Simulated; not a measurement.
# Valence photoemission of NbS₂Br₂: which shell makes which peak

NbS₂Br₂, monoclinic, space group C2/m (No. 12); a = 6.664 Å, b = 11.450 Å, c = 7.153 Å and β = 109.5°. An LDA calculation by the program (a plane-wave cutoff of 420 eV and 6 × 6 × 4 k-points); the density of states was taken on 8 × 8 × 6 k-points. Each shell's density of states is weighted with its atomic cross section and broadened (Gaussian of 0.1 eV, Lorentzian of 0.2 eV growing by 0.03 eV per eV of depth).

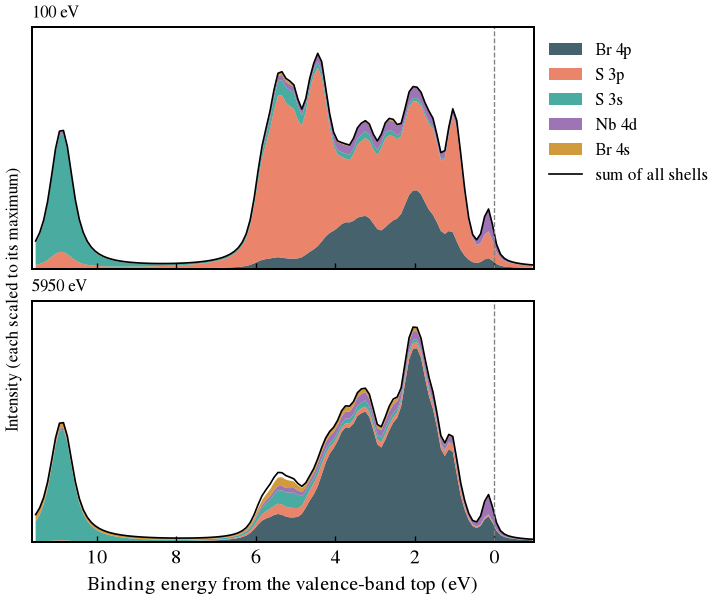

At 100 eV the plotted intensity is mainly S 3p (60 %) with Br 4p (20 %) and S 3s (13 %). At 5950 eV the plotted intensity is mainly Br 4p (67 %) with S 3s (17 %). The share of Br 4p grows the most on going to the higher photon energy. Between 100 and 5950 eV the cross section per electron falls by a factor of 51000 for S 3p and of 1300 for Br 4p. Other strong lines lie outside the plot: Br 4s at 14.5 eV and S 3s at 15.6 eV (with 100 eV photons).

Kohn–Sham levels stand in for ionisation energies here, which is an approximation. The run says nothing on whether this crystal structure is the stable one.

Run time: 18 s on 8 threads of Arm Neoverse V1, shared host (SCF and DOS, LDA, NbS2Br2, 10 atoms, k-mesh 6×6×4, cutoff 420 eV, dense mesh 8×8×6).
